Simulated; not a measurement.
# Run report: ThPt2B2C, geometry relaxation (part 1 of 2)

ThPt2B2C (I4/mmm, 6 atoms in the cell), computed with DFT PBE, scalar-relativistic, plane waves, PAW, no spin polarisation.

The structure derives from a Materials Project entry. It belongs to a series of runs on one base structure; here: volume 13.407 Å³/atom. Figures and captions count atoms from 1; the log counts them from 0 in places.

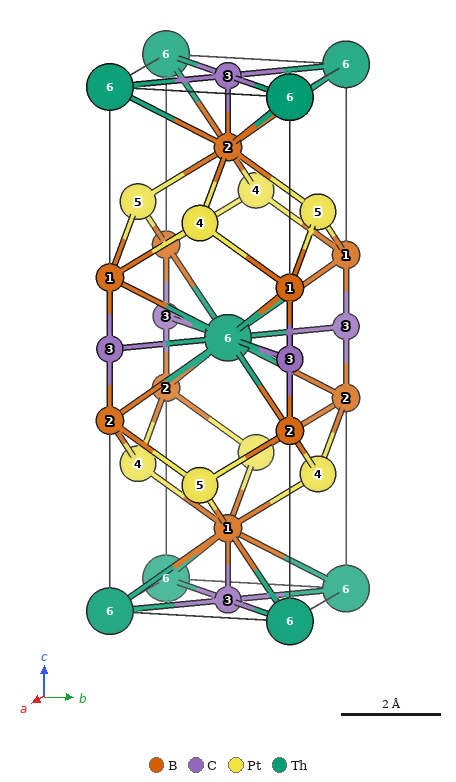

*The starting structure (ball-and-stick view of the cell 2 times as large as that of the calculation, set on its symmetry axes, seen slightly off an axis; atoms are numbered from 1 in the order of the input).*

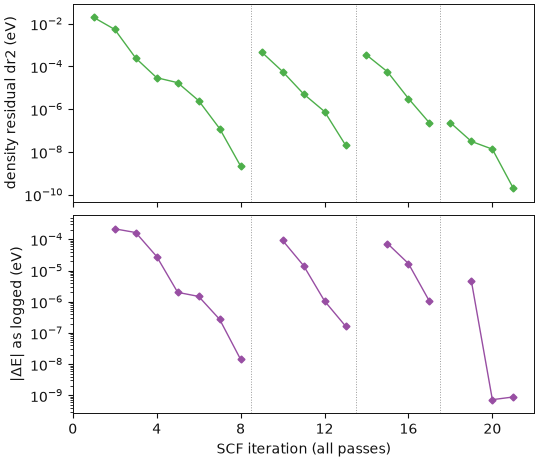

*Convergence of the self-consistent field: density residual dr2 and size of the energy change against the SCF iteration. The dotted lines part the SCF passes of the relaxation: geometry steps, rejected trials and re-solves on a re-selected basis.*

The passes take 8, 5, 4 and 4 iterations.

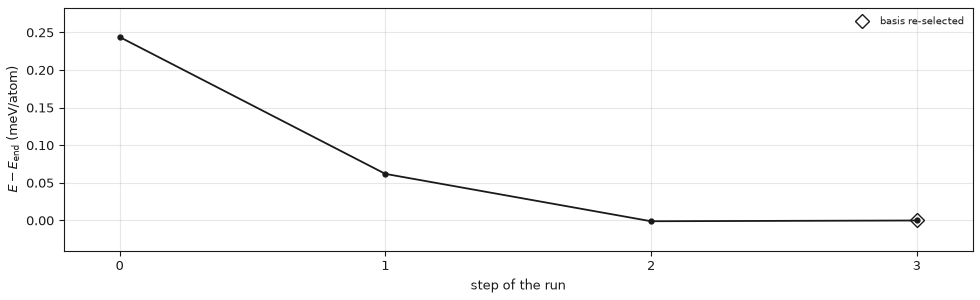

*Progress of the relaxation, step by step (the first geometry is step 0 here and step 1 in the log).*

The energy falls by 0.2 meV per atom in 2 geometry steps. The largest force component goes from 0.2 to 0.00017 eV/Å. Pressure: 0.28 GPa at the start and 0.15 GPa at the end. The largest moves, 0.007 Å, are those of B1 and B2. Pt and C and Th stay in place. The cell doesn't change. Among the contacts that change: B1–C3 1.484 → 1.491 Å. The space group stays I4/mmm (No. 139). A last SCF at the same geometry on a re-selected plane-wave basis shifts the energy by +0.0 meV per atom. (Atoms are counted from 1 in the order of the input.)

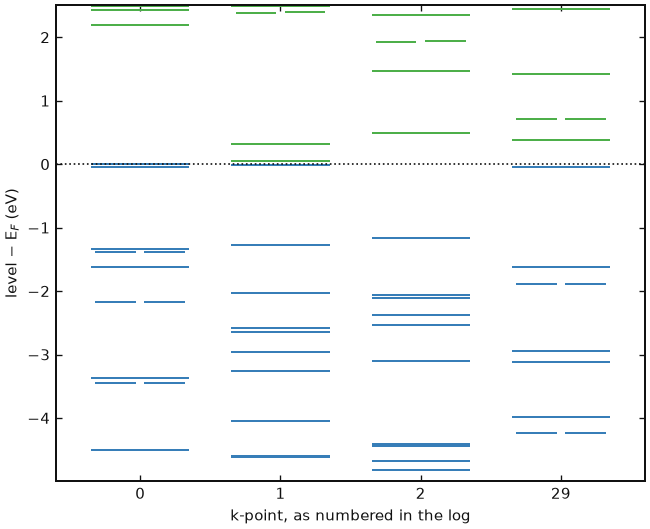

*Kohn–Sham levels near the Fermi level (dotted) at the few k-points that the log prints; levels within 0.02 eV of each other stand side by side.*

The system is metallic on the full mesh.

The input that produced these results follows, with the program's output.

## Input file
```yaml
crystal:
  lattice:
    - [-1.922969444, 1.922969444, 5.4383732947]
    - [1.922969444, -1.922969444, 5.4383732947]
    - [1.922969444, 1.922969444, -5.4383732947]
  atoms:
    - { symbol: B, position: [0.6364056444, 0.6364056444, 0.0] }
    - { symbol: B, position: [0.3635943556, 0.3635943556, 0.0] }
    - { symbol: C, position: [0.5, 0.5, 0.0] }
    - { symbol: Pt, position: [0.25, 0.75, 0.5] }
    - { symbol: Pt, position: [0.75, 0.25, 0.5] }
    - { symbol: Th, position: [0.0, 0.0, 0.0] }
basis:
  ecutwfc: 420
  ecutrho_ratio: 4
kpoints:
  mp_grid: { grid: [6, 6, 6] }
hamiltonian:
  xc: pbe
scf:
  occupations: { method: gaussian, width: 0.05 }
output:
  forces: true
  stress: true
  eigenvalues: true
relax:
  f_tol: 0.04
  max_steps: 40
  cell: { stress_tol: 0.4, fix: [volume] }
```

Launched with:
```bash
dft run input.yaml --threads 8 --pin off --max-ram 12288MiB --backend cpu --events-out ev --progress --plain --runs-dir out
```

## Log
```
basis.fft_grid_basis auto: the FFT boxes are laid along the combinations [[1, 0, 1], [0, 1, 1], [0, 0, 1]] of the cell's own vectors, 3.846, 3.846 and 6.080 Å long. The dense box has 27×27×45 points. Along the cell's own vectors, as sized, it would have 45×45×45, 2.78 times as many. Of the 16 symmetry operations that the crystal satisfies within crystal.symmetry.tolerance (time reversal apart; of a slab, those that keep its plane) the dense box along the cell's own vectors carries 16, and the one as laid loses 12 of those. basis.fft_grid_basis: typed keeps the cell's own vectors: state it where this run's energies or levels are differenced outside the engine with another run's, or held beside a run that keeps those vectors.
Engine: dft, aarch64-unknown-linux-gnu
Pseudopotentials: kind: paw
Pseudopotential: B, paw, valence charge 3, recommended cutoff 420 eV (normal), B.paw
Pseudopotential: C, paw, valence charge 4, recommended cutoff 420 eV (normal), C.paw
Pseudopotential: Pt, paw, valence charge 18, recommended cutoff 420 eV (normal), Pt.paw
Pseudopotential: Th, paw, valence charge 12, recommended cutoff 420 eV (normal), Th.paw
Functional definition: PBE
  parameter kappa = 0.804
  parameter beta = 0.06672455060314922
  exchange = pbe_x(kappa = kappa, mu = beta*pi^2/3)
  correlation = pbe_c(beta = beta)
Crystal: 6 atoms, lattice volume = 80.440 Å³
Basis set: ecut = 420 eV, 1599 PW (Γ), FFT grids on a1+a3, a2+a3, a3, exchange–correlation on 54×54×90 points (8 copies of the dense FFT grid, shifted against one another)
Bands: 35, of which v1, the nominal top of the filled ones, is band 29 counted from 1 (28 counted from 0)
Symmetry: 16 space group operations
Space group: I4/mmm (ITA 139), of the structure as read, at distance tolerance 4.3e-5 Å
k-points: 30 of 216
Non-local potential: B, projectors of the file, l = 0: 2, l = 1: 2, l = 2: 1
Non-local potential: C, projectors of the file, l = 0: 2, l = 1: 2, l = 2: 1
Non-local potential: Pt, projectors of the file, l = 0: 3, l = 1: 2, l = 2: 2, l = 3: 1
Non-local potential: Th, projectors of the file, l = 0: 3, l = 1: 2, l = 2: 2, l = 3: 3
PAW form: soft (Blöchl's): semilocal exchange-correlation on the pseudo side does not see the compensation charge
PAW one-centre angular grid: B, 110 points (default); XC on 64 Gauss nodes
PAW one-centre angular grid: C, 110 points (default); XC on 64 Gauss nodes
PAW one-centre angular grid: Pt, 590 points (default); XC on 64 Gauss nodes
PAW one-centre angular grid: Th, 590 points (default); XC on 64 Gauss nodes
Initial density: superposition of atomic densities (neutral atoms: chi_scale 0, normalization atom), corrected by the library's trained network
Initial wavefunctions: pseudopotential atomic-orbital guess
Functional: x = pbe(κ = 0.804, μ = 0.2195149727645171), c = pbe(β = 0.06672455060314922)
SCF iter   1: F=—  HF=-38846.307593 eV  |F-HF|=—  |Δ(HF+E_count)|=         —  Δρ=5.26e-3  dr2=1.96e-2  ethr=1.77e-3  ⟨swp⟩=5.0  Hψ=3850  notcnv=0
preconditioner: auto → Kerker (q_TF=auto, 2.584 Å⁻¹)  [metal: Δε(μ)=0.015 eV  Ē_g=8.690 eV  σ=0.050 eV  W_gap=0.17  n_scr=32 (ndim 8)  ℏωp=26.2 eV  f_vac=0.000  D(μ)=3.07/eV (n_scr^D=32)]
SCF iter   2: F=—  HF=-38846.307375 eV  |F-HF|=—  |Δ(HF+E_count)|=   2.17e-4  Δρ=2.78e-3  dr2=5.39e-3  ethr=3.38e-5  ⟨swp⟩=2.0  Hψ=1687  notcnv=0  defer=19
SCF iter   3: F=—  HF=-38846.307211 eV  |F-HF|=—  |Δ(HF+E_count)|=   1.65e-4  Δρ=4.15e-4  dr2=2.46e-4  ethr=9.29e-6  ⟨swp⟩=2.0  Hψ=1475  notcnv=0  defer=20
SCF iter   4: F=—  HF=-38846.307183 eV  |F-HF|=—  |Δ(HF+E_count)|=   2.81e-5  Δρ=2.10e-4  dr2=2.97e-5  ethr=4.24e-7  ⟨swp⟩=2.1  Hψ=1401  notcnv=0  defer=20
SCF iter   5: F=—  HF=-38846.307185 eV  |F-HF|=—  |Δ(HF+E_count)|=   2.00e-6  Δρ=9.87e-5  dr2=1.74e-5  ethr=5.13e-8  ⟨swp⟩=2.0  Hψ=1480  notcnv=0  defer=21
SCF iter   6: F=—  HF=-38846.307183 eV  |F-HF|=—  |Δ(HF+E_count)|=   1.48e-6  Δρ=3.61e-5  dr2=2.51e-6  ethr=3.01e-8  ⟨swp⟩=1.0  Hψ=1010  notcnv=0  defer=20
SCF iter   7: F=—  HF=-38846.307183 eV  |F-HF|=—  |Δ(HF+E_count)|=   2.73e-7  Δρ=7.67e-6  dr2=1.24e-7  ethr=4.33e-9  ⟨swp⟩=2.0  Hψ=1211  notcnv=0  defer=20
SCF iter   8: F=-38846.307183 eV  HF=-38846.307183 eV  |F-HF|=6.98e-10  |Δ(HF+E_count)|=   1.42e-8  Δρ=1.58e-6  dr2=2.18e-9  ethr=1.72e-10  ⟨swp⟩=9.1  Hψ=4158  notcnv=0
SCF 1 converged in 8 iterations: F = -38846.307183 eV  dr2 = 2.18e-9
  greatest PAW one-centre occupation: 1.000 electrons in one spin orbital (limit 2), on the Pt atom at site 4 (counted from 0), in its partial waves of l = 0
relax step   1: F+E_penalty+E_count = -38846.30718279 eV  Δ(F+E_penalty+E_count) = +0.000e0 eV  max|allowed force component| = 2.043e-1 eV/Å  Δτ_max = 0.0000 Å  P = +0.282 GPa  Ω = 80.440 Å³  fix = [volume]  reactions: volume +0.282 GPa  (8 SCF iters, dr2 threshold 1.00e-7 eV, accepted)
Initial density: handed on by an earlier stage of this run
Initial wavefunctions: those handed on with the density
iter 1 solved again at ethr=8.64e-7 eV; its pass at ethr=3.10e-3 eV (dr2=5.01e-4 eV) is discarded
SCF iter   1: F=—  HF=-38846.308383 eV  |F-HF|=—  |Δ(HF+E_count)|=         —  Δρ=7.47e-4  dr2=4.74e-4  ethr=8.64e-7  ⟨swp⟩=1.4  Hψ=4263  notcnv=0
preconditioner: auto → Kerker (q_TF=auto, 2.584 Å⁻¹)  [metal: Δε(μ)=0.025 eV  Ē_g=8.732 eV  σ=0.050 eV  W_gap=0.27  n_scr=32 (ndim 8)  ℏωp=26.2 eV  f_vac=0.000  D(μ)=2.92/eV (n_scr^D=24)]
SCF iter   2: F=—  HF=-38846.308291 eV  |F-HF|=—  |Δ(HF+E_count)|=   9.24e-5  Δρ=3.13e-4  dr2=5.79e-5  ethr=8.17e-7  ⟨swp⟩=2.0  Hψ=1549  notcnv=0
SCF iter   3: F=—  HF=-38846.308277 eV  |F-HF|=—  |Δ(HF+E_count)|=   1.44e-5  Δρ=9.66e-5  dr2=5.19e-6  ethr=9.98e-8  ⟨swp⟩=2.0  Hψ=1556  notcnv=0
SCF iter   4: F=—  HF=-38846.308276 eV  |F-HF|=—  |Δ(HF+E_count)|=   1.06e-6  Δρ=3.11e-5  dr2=7.77e-7  ethr=1.03e-9  ⟨swp⟩=6.7  Hψ=4539  notcnv=0
SCF iter   5: F=-38846.308275 eV  HF=-38846.308275 eV  |F-HF|=3.11e-9  |Δ(HF+E_count)|=   1.66e-7  Δρ=5.78e-6  dr2=2.10e-8  ethr=1.03e-9  ⟨swp⟩=4.0  Hψ=3305  notcnv=0
SCF 2 converged in 5 iterations: F = -38846.308275 eV  dr2 = 2.10e-8
relax step   2: F+E_penalty+E_count = -38846.30827548 eV  Δ(F+E_penalty+E_count) = -1.093e-3 eV  max|allowed force component| = 1.034e-1 eV/Å  Δτ_max = 0.0040 Å  P = +0.218 GPa  Ω = 80.440 Å³  energy of the carried Pulay correction = +2.103e-16 eV  fix = [volume]  reactions: volume +0.218 GPa  (5 SCF iters, dr2 threshold 6.00e-7 eV, accepted)
iter 1 solved again at ethr=5.82e-7 eV; its pass at ethr=3.10e-3 eV (dr2=3.37e-4 eV) is discarded
```

The PBE fixed-volume relaxation behind this (6 atoms in its input) took 3 s on 8 threads of Arm Neoverse V2, with a peak memory of 0.56 GiB. The host was shared, so the time is rough. The program was a development build.
